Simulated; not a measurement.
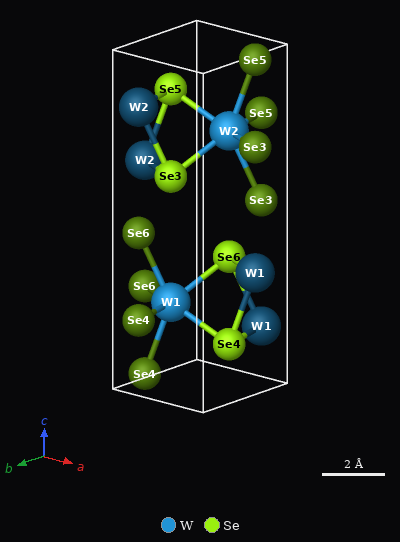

Figure 1. The structure as given in the input (ball-and-stick view of the cell of the calculation, seen at an oblique angle; neighbours outside the cell are drawn fainter; atoms are numbered from 1 in the order of the input). Near neighbours in the crystal (not all of them lie inside the picture): W has 6 Se at 2.53 Å; Se has 3 W at 2.53 Å.

## Geometry relaxation of WSe2 (part 1 of 2)

The run: geometry relaxation of WSe2 (P6₃/mmc, 6 atoms in the cell). Method and program: DFT, PBE, dispersion d3bjatm, plane waves, PAW, PAW set soft_1, no spin polarisation.

The structure derives from an entry of the Crystallography Open Database. Figures and captions count atoms from 1; the log counts them from 0 in places.

## The input
```yaml
crystal:
  lattice:
    - [3.2899984505, 0.0, 0.0]
    - [-1.6449992252, 2.8492222365, 0.0]
    - [0.0, 0.0, 12.97]
  atoms:
    - { symbol: W, position: [0.3333333333, 0.6666666667, 0.25] }
    - { symbol: W, position: [0.6666666667, 0.3333333333, 0.75] }
    - { symbol: Se, position: [0.3333333333, 0.6666666667, 0.621] }
    - { symbol: Se, position: [0.6666666667, 0.3333333333, 0.121] }
    - { symbol: Se, position: [0.3333333333, 0.6666666667, 0.879] }
    - { symbol: Se, position: [0.6666666667, 0.3333333333, 0.379] }
basis:
  ecutwfc: 420
kpoints:
  mp_grid: { grid: [9, 9, 2] }
hamiltonian:
  xc: pbe
  pseudopotentials: { kind: paw, paw: { folder: soft_1 } }
  dispersion: d3bjatm
scf:
  occupations: { method: gaussian, width: 0.02 }
  mixing: { algorithm: msr1, beta: 0.2, ndim: 4 }
output:
  forces: true
  eigenvalues: true
  stress: true
relax:
  adjacent_minimum: "off"
  f_tol: 0.005
  max_steps: 80
  cell: { stress_tol: 0.05 }
```

Run on 4 threads of Arm Neoverse V2, 24 GiB of memory available, shared host.

Run as:
```bash
dft run input.yaml --threads 4 --pin off --max-ram 8192MiB --backend cpu --events-out ev --progress --plain --runs-dir out
```

## What the program printed
```
Engine: dft, aarch64-unknown-linux-gnu
Pseudopotentials: kind: paw
Pseudopotential: W, paw, valence charge 14, recommended cutoff 420 eV (normal), [file]
Pseudopotential: Se, paw, valence charge 16, recommended cutoff 420 eV (normal), [file]
Functional definition: PBE
  parameter kappa = 0.804
  parameter beta = 0.06672455060314922
  exchange = pbe_x(kappa = kappa, mu = beta*pi^2/3)
  correlation = pbe_c(beta = beta)
Crystal: 6 atoms, lattice volume = 121.580 Å³
Basis set: ecut = 420 eV, 2419 PW (Γ), exchange–correlation on 48×48×180 points (8 copies of the dense FFT grid, shifted against one another)
Bands: 56, of which v1, the nominal top of the filled ones, is band 46 counted from 1 (45 counted from 0)
Symmetry: 24 space group operations
Space group: P63/mmc (ITA 194), of the structure as read, at distance tolerance 5.0e-5 Å
k-points: 24 of 162
Non-local potential: W, projectors of the file, l = 0: 3, l = 1: 2, l = 2: 2, l = 3: 1
Non-local potential: Se, projectors of the file, l = 0: 2, l = 1: 2, l = 2: 3, l = 3: 1
PAW form: soft (Blöchl's): semilocal exchange-correlation on the pseudo side does not see the compensation charge
PAW one-centre angular grid: W, 590 points (default); XC on 64 Gauss nodes
PAW one-centre angular grid: Se, 590 points (default); XC on 64 Gauss nodes
Initial density: superposition of atomic densities (chi_scale 0.1, normalization cell, long waves kept (reshape's long-wave potential 0.04 eV rms))
Initial wavefunctions: pseudopotential atomic-orbital guess
Functional: x = pbe(κ = 0.804, μ = 0.2195149727645171), c = pbe(β = 0.06672455060314922)
SCF iter   1: F=—  HF=-42655.026867 eV  |F-HF|=—  |Δ(HF+E_count)|=         —  Δρ=3.59e-2  dr2=5.38e0  ethr=3.10e-3  ⟨swp⟩=6.6  Hψ=4847  notcnv=0
preconditioner: auto → Resta (q_TF=auto, 2.604 Å⁻¹)  ε∞=6.1  [insulator: Δε(μ)=0.871 eV  Ē_g=8.972 eV  σ=0.020 eV  W_gap=1.00  n_scr=40 (ndim 4)  ℏωp=20.2 eV  f_vac=0.022  D(μ)=0.00/eV (n_scr^D=0)  ε∞_Penn≈6.1]
SCF iter   2: F=—  HF=-42654.595035 eV  |F-HF|=—  |Δ(HF+E_count)|=   4.32e-1  Δρ=2.88e-2  dr2=2.78e0  ethr=3.10e-3  ⟨swp⟩=1.9  Hψ=1691  notcnv=0  defer=56
SCF iter   3: F=—  HF=-42654.070420 eV  |F-HF|=—  |Δ(HF+E_count)|=   5.25e-1  Δρ=1.02e-2  dr2=2.12e-1  ethr=3.02e-3  ⟨swp⟩=2.2  Hψ=1795  notcnv=0  defer=56
SCF iter   4: F=—  HF=-42654.026031 eV  |F-HF|=—  |Δ(HF+E_count)|=   4.44e-2  Δρ=2.67e-3  dr2=1.13e-2  ethr=2.30e-4  ⟨swp⟩=2.6  Hψ=2002  notcnv=0  defer=62
SCF iter   5: F=—  HF=-42654.028256 eV  |F-HF|=—  |Δ(HF+E_count)|=   2.22e-3  Δρ=1.00e-3  dr2=1.95e-3  ethr=1.23e-5  ⟨swp⟩=2.2  Hψ=2056  notcnv=0  defer=58
SCF iter   6: F=—  HF=-42654.029179 eV  |F-HF|=—  |Δ(HF+E_count)|=   9.23e-4  Δρ=6.13e-4  dr2=7.18e-4  ethr=2.12e-6  ⟨swp⟩=2.0  Hψ=2515  notcnv=0  defer=58
SCF iter   7: F=—  HF=-42654.029343 eV  |F-HF|=—  |Δ(HF+E_count)|=   1.63e-4  Δρ=2.53e-4  dr2=8.35e-5  ethr=7.80e-7  ⟨swp⟩=2.0  Hψ=2361  notcnv=0  defer=58
SCF iter   8: F=—  HF=-42654.029459 eV  |F-HF|=—  |Δ(HF+E_count)|=   1.16e-4  Δρ=7.92e-5  dr2=1.03e-5  ethr=9.07e-8  ⟨swp⟩=3.0  Hψ=2346  notcnv=0  defer=58
SCF iter   9: F=—  HF=-42654.029468 eV  |F-HF|=—  |Δ(HF+E_count)|=   9.18e-6  Δρ=3.96e-5  dr2=1.92e-6  ethr=1.12e-8  ⟨swp⟩=2.0  Hψ=2341  notcnv=0  defer=58
SCF iter  10: F=—  HF=-42654.029472 eV  |F-HF|=—  |Δ(HF+E_count)|=   4.17e-6  Δρ=1.71e-5  dr2=2.99e-7  ethr=2.08e-9  ⟨swp⟩=2.0  Hψ=2316  notcnv=0  defer=58
SCF iter  11: F=-42654.029473 eV  HF=-42654.029473 eV  |F-HF|=9.67e-9  |Δ(HF+E_count)|=   8.75e-7  Δρ=4.70e-6  dr2=5.05e-8  ethr=1.09e-10  ⟨swp⟩=11.1  Hψ=5934  notcnv=0
SCF 1 converged in 11 iterations: F = -42654.029473 eV  dr2 = 5.05e-8
  greatest PAW one-centre occupation: 1.000 electrons in one spin orbital (limit 2), on the Se atom at site 5 (counted from 0), in its partial waves of l = 2
relax step   1: F+E_penalty+E_count = -42654.02947313 eV  Δ(F+E_penalty+E_count) = +0.000e0 eV  max|allowed force component| = 1.718e-1 eV/Å  Δτ_max = 0.0000 Å  P = +0.464 GPa  Ω = 121.580 Å³  (11 SCF iters, dr2 threshold 1.00e-7 eV, accepted)
Crystal: 6 atoms, lattice volume = 117.985 Å³
Basis set: ecut = 420 eV, 2347 PW (Γ), exchange–correlation on 48×48×180 points (8 copies of the dense FFT grid, shifted against one another)
Initial density: handed on by an earlier stage of this run
Initial wavefunctions: those handed on with the density
iter 1 solved again at ethr=2.45e-5 eV; its pass at ethr=3.10e-3 eV (dr2=2.25e-2 eV) is discarded
SCF iter   1: F=—  HF=-42654.015114 eV  |F-HF|=—  |Δ(HF+E_count)|=         —  Δρ=4.08e-3  dr2=2.29e-2  ethr=2.45e-5  ⟨swp⟩=2.3  Hψ=5706  notcnv=0
preconditioner: auto → Resta (q_TF=auto, 2.617 Å⁻¹)  ε∞=6.2  [insulator: Δε(μ)=0.973 eV  Ē_g=8.990 eV  σ=0.020 eV  W_gap=1.00  n_scr=40 (ndim 4)  ℏωp=20.5 eV  f_vac=0.024  D(μ)=0.00/eV (n_scr^D=0)  ε∞_Penn≈6.2]
SCF iter   2: F=—  HF=-42654.012917 eV  |F-HF|=—  |Δ(HF+E_count)|=   2.20e-3  Δρ=3.30e-3  dr2=1.40e-2  ethr=2.45e-5  ⟨swp⟩=2.0  Hψ=1555  notcnv=0
SCF iter   3: F=—  HF=-42654.009638 eV  |F-HF|=—  |Δ(HF+E_count)|=   3.28e-3  Δρ=6.54e-4  dr2=7.76e-4  ethr=1.53e-5  ⟨swp⟩=2.3  Hψ=2044  notcnv=0
SCF iter   4: F=—  HF=-42654.009628 eV  |F-HF|=—  |Δ(HF+E_count)|=   9.40e-6  Δρ=3.90e-4  dr2=1.56e-4  ethr=8.43e-7  ⟨swp⟩=2.7  Hψ=2380  notcnv=0
SCF iter   5: F=—  HF=-42654.009616 eV  |F-HF|=—  |Δ(HF+E_count)|=   1.26e-5  Δρ=6.48e-5  dr2=1.12e-5  ethr=1.70e-7  ⟨swp⟩=2.0  Hψ=1751  notcnv=0
SCF iter   6: F=—  HF=-42654.009621 eV  |F-HF|=—  |Δ(HF+E_count)|=   5.05e-6  Δρ=3.59e-5  dr2=1.60e-6  ethr=1.22e-8  ⟨swp⟩=2.0  Hψ=1686  notcnv=0
SCF iter   7: F=-42654.009622 eV  HF=-42654.009622 eV  |F-HF|=2.36e-7  |Δ(HF+E_count)|=   1.67e-6  Δρ=1.02e-5  dr2=2.62e-7  ethr=6.52e-10  ⟨swp⟩=5.4  Hψ=5551  notcnv=0
SCF 2 converged in 7 iterations: F = -42654.009622 eV  dr2 = 2.62e-7
relax step   2: F+E_penalty+E_count = -42654.00962205 eV  Δ(F+E_penalty+E_count) = +1.985e-2 eV  max|allowed force component| = 3.345e-1 eV/Å  Δτ_max = 0.0574 Å  P = -0.101 GPa  Ω = 117.985 Å³  energy of the carried Pulay correction = +8.951e-4 eV  (7 SCF iters, dr2 threshold 6.00e-7 eV, rejected (line search))
Crystal: 6 atoms, lattice volume = 120.676 Å³
Basis set: ecut = 420 eV, 2395 PW (Γ), exchange–correlation on 48×48×180 points (8 copies of the dense FFT grid, shifted against one another)
iter 1 solved again at ethr=1.37e-5 eV; its pass at ethr=3.10e-3 eV (dr2=1.26e-2 eV) is discarded
SCF iter   1: F=—  HF=-42654.036892 eV  |F-HF|=—  |Δ(HF+E_count)|=         —  Δρ=2.77e-3  dr2=1.29e-2  ethr=1.37e-5  ⟨swp⟩=2.0  Hψ=5974  notcnv=0
preconditioner: auto → Resta (q_TF=auto, 2.608 Å⁻¹)  ε∞=6.1  [insulator: Δε(μ)=1.055 eV  Ē_g=8.976 eV  σ=0.020 eV  W_gap=1.00  n_scr=40 (ndim 4)  ℏωp=20.3 eV  f_vac=0.040  D(μ)=0.00/eV (n_scr^D=0)  ε∞_Penn≈6.1]
SCF iter   2: F=—  HF=-42654.035681 eV  |F-HF|=—  |Δ(HF+E_count)|=   1.21e-3  Δρ=2.24e-3  dr2=7.74e-3  ethr=1.37e-5  ⟨swp⟩=2.0  Hψ=1470  notcnv=0
SCF iter   3: F=—  HF=-42654.033927 eV  |F-HF|=—  |Δ(HF+E_count)|=   1.75e-3  Δρ=4.72e-4  dr2=4.19e-4  ethr=8.41e-6  ⟨swp⟩=2.0  Hψ=1938  notcnv=0
SCF iter   4: F=—  HF=-42654.033944 eV  |F-HF|=—  |Δ(HF+E_count)|=   1.70e-5  Δρ=2.82e-4  dr2=8.47e-5  ethr=4.55e-7  ⟨swp⟩=2.6  Hψ=2133  notcnv=0
SCF iter   5: F=—  HF=-42654.033945 eV  |F-HF|=—  |Δ(HF+E_count)|=   1.19e-6  Δρ=5.24e-5  dr2=6.63e-6  ethr=9.21e-8  ⟨swp⟩=2.0  Hψ=1755  notcnv=0
SCF iter   6: F=—  HF=-42654.033950 eV  |F-HF|=—  |Δ(HF+E_count)|=   4.70e-6  Δρ=3.10e-5  dr2=1.48e-6  ethr=7.20e-9  ⟨swp⟩=2.0  Hψ=2391  notcnv=0
SCF iter   7: F=—  HF=-42654.033951 eV  |F-HF|=—  |Δ(HF+E_count)|=   1.12e-6  Δρ=9.06e-6  dr2=1.14e-7  ethr=1.61e-9  ⟨swp⟩=2.0  Hψ=2400  notcnv=0
SCF iter   8: F=—  HF=-42654.033951 eV  |F-HF|=—  |Δ(HF+E_count)|=   2.76e-8  Δρ=3.33e-6  dr2=1.66e-8  ethr=1.24e-10  ⟨swp⟩=2.0  Hψ=2400  notcnv=0
SCF iter   9: F=—  HF=-42654.033951 eV  |F-HF|=—  |Δ(HF+E_count)|=   3.44e-8  Δρ=1.02e-6  dr2=3.17e-9  ethr=1.81e-11  ⟨swp⟩=2.0  Hψ=1776  notcnv=0
SCF iter  10: F=—  HF=-42654.033951 eV  |F-HF|=—  |Δ(HF+E_count)|=   2.92e-9  Δρ=7.44e-7  dr2=1.97e-9  ethr=3.44e-12  ⟨swp⟩=2.0  Hψ=1744  notcnv=0
SCF iter  11: F=-42654.033951 eV  HF=-42654.033951 eV  |F-HF|=5.09e-11  |Δ(HF+E_count)|=  1.53e-10  Δρ=1.78e-7  dr2=4.09e-11  ethr=1.00e-12  ⟨swp⟩=3.8  Hψ=5222  notcnv=0
SCF 3 converged in 11 iterations: F = -42654.033951 eV  dr2 = 4.09e-11
relax step   3: F+E_penalty+E_count = -42654.03395076 eV  Δ(F+E_penalty+E_count) = -4.478e-3 eV  max|allowed force component| = 4.161e-3 eV/Å  Δτ_max = 0.0187 Å  P = -0.039 GPa  Ω = 120.676 Å³  energy of the carried Pulay correction = +2.226e-4 eV  (11 SCF iters, accepted)
Crystal: 6 atoms, lattice volume = 120.625 Å³
iter 1 solved again at ethr=4.11e-9 eV; its pass at ethr=3.10e-3 eV (dr2=3.78e-6 eV) is discarded
SCF iter   1: F=—  HF=-42654.033975 eV  |F-HF|=—  |Δ(HF+E_count)|=         —  Δρ=3.48e-5  dr2=3.72e-6  ethr=4.11e-9  ⟨swp⟩=2.2  Hψ=5400  notcnv=0
preconditioner: auto → Resta (q_TF=auto, 2.608 Å⁻¹)  ε∞=6.1  [insulator: Δε(μ)=1.039 eV  Ē_g=8.979 eV  σ=0.020 eV  W_gap=1.00  n_scr=40 (ndim 4)  ℏωp=20.3 eV  f_vac=0.037  D(μ)=0.00/eV (n_scr^D=0)  ε∞_Penn≈6.1]
SCF iter   2: F=—  HF=-42654.033969 eV  |F-HF|=—  |Δ(HF+E_count)|=   5.99e-6  Δρ=2.61e-5  dr2=1.65e-6  ethr=4.05e-9  ⟨swp⟩=1.0  Hψ=1344  notcnv=0
SCF iter   3: F=—  HF=-42654.033969 eV  |F-HF|=—  |Δ(HF+E_count)|=   2.62e-7  Δρ=1.03e-5  dr2=1.42e-7  ethr=1.79e-9  ⟨swp⟩=2.0  Hψ=1546  notcnv=0
SCF iter   4: F=—  HF=-42654.033969 eV  |F-HF|=—  |Δ(HF+E_count)|=   3.16e-9  Δρ=3.07e-6  dr2=1.30e-8  ethr=1.54e-10  ⟨swp⟩=2.3  Hψ=1905  notcnv=0
SCF iter   5: F=-42654.033969 eV  HF=-42654.033969 eV  |F-HF|=6.84e-10  |Δ(HF+E_count)|=   4.93e-9  Δρ=1.02e-6  dr2=2.07e-9  ethr=7.74e-12  ⟨swp⟩=4.0  Hψ=4693  notcnv=0
SCF 4 converged in 5 iterations: F = -42654.033969 eV  dr2 = 2.07e-9
  greatest PAW one-centre occupation: 1.000 electrons in one spin orbital (limit 2), on the Se atom at site 4 (counted from 0), in its partial waves of l = 2
relax step   4: F+E_penalty+E_count = -42654.03396856 eV  Δ(F+E_penalty+E_count) = -1.779e-5 eV  max|allowed force component| = 3.464e-4 eV/Å  Δτ_max = 0.0003 Å  P = -0.004 GPa  Ω = 120.625 Å³  energy of the carried Pulay correction = +2.351e-4 eV  (5 SCF iters, dr2 threshold 7.12e-9 eV, accepted)
Initial wavefunctions: pseudopotential atomic-orbital guess (no wavefunctions were taken with the density)
iter 1 solved again at ethr=9.87e-8 eV; its pass at ethr=3.10e-3 eV (dr2=9.08e-5 eV) is discarded
SCF iter   1: F=—  HF=-42654.033774 eV  |F-HF|=—  |Δ(HF+E_count)|=         —  Δρ=1.33e-5  dr2=3.94e-8  ethr=9.87e-8  ⟨swp⟩=3.5  Hψ=8255  notcnv=0
SCF iter   2: F=—  HF=-42654.033768 eV  |F-HF|=—  |Δ(HF+E_count)|=   5.57e-6  Δρ=1.07e-5  dr2=2.46e-8  ethr=4.29e-11  ⟨swp⟩=3.0  Hψ=3038  notcnv=0
SCF iter   3: F=—  HF=-42654.033768 eV  |F-HF|=—  |Δ(HF+E_count)|=   2.02e-8  Δρ=2.13e-6  dr2=3.21e-9  ethr=2.67e-11  ⟨swp⟩=2.0  Hψ=1875  notcnv=0
SCF iter   4: F=—  HF=-42654.033768 eV  |F-HF|=—  |Δ(HF+E_count)|=  1.46e-10  Δρ=7.17e-7  dr2=6.87e-10  ethr=3.49e-12  ⟨swp⟩=2.5  Hψ=2329  notcnv=0
SCF iter   5: F=—  HF=-42654.033768 eV  |F-HF|=—  |Δ(HF+E_count)|=  4.37e-11  Δρ=2.42e-7  dr2=8.10e-11  ethr=1.00e-12  ⟨swp⟩=2.0  Hψ=1663  notcnv=0
SCF iter   6: F=-42654.033768 eV  HF=-42654.033768 eV  |F-HF|=0.00e0  |Δ(HF+E_count)|=  7.28e-11  Δρ=6.36e-8  dr2=6.94e-12  ethr=1.00e-12  ⟨swp⟩=4.8  Hψ=4828  notcnv=0
SCF 5 converged in 6 iterations: F = -42654.033768 eV  dr2 = 6.94e-12
relax step   5: F+E_penalty+E_count = -42654.03376833 eV  Δ(F+E_penalty+E_count) = +2.002e-4 eV  max|allowed force component| = 2.886e-4 eV/Å  Δτ_max = 0.0000 Å  P = -0.005 GPa  Ω = 120.625 Å³  stress off target by 5.37e-3 GPa  SCF on the basis re-selected at this cell (its energy is not comparable with the rows above)  (6 SCF iters)
```

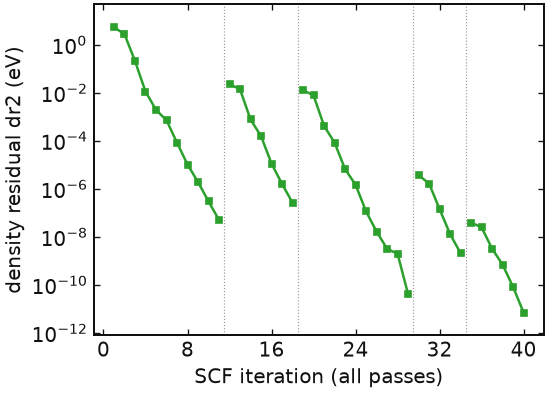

Figure 2. Convergence of the self-consistent field: density residual dr2 against the SCF iteration. The dotted lines part the SCF passes of the relaxation: geometry steps, rejected trials and re-solves on a re-selected basis. The 5 passes take 5 to 11 iterations each, 40 in all.

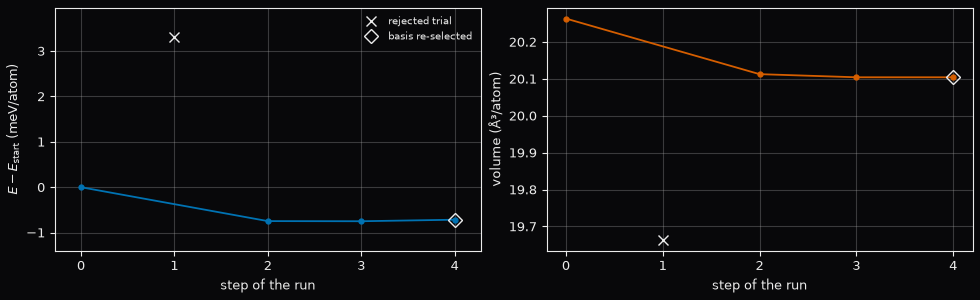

Figure 3. Progress of the relaxation, step by step (the first geometry is step 0 here and step 1 in the log).

The run behind this (6 atoms in its input) took 12 s of wall time on 4 threads of Arm Neoverse V2. The machine was shared, and the program was a development build.
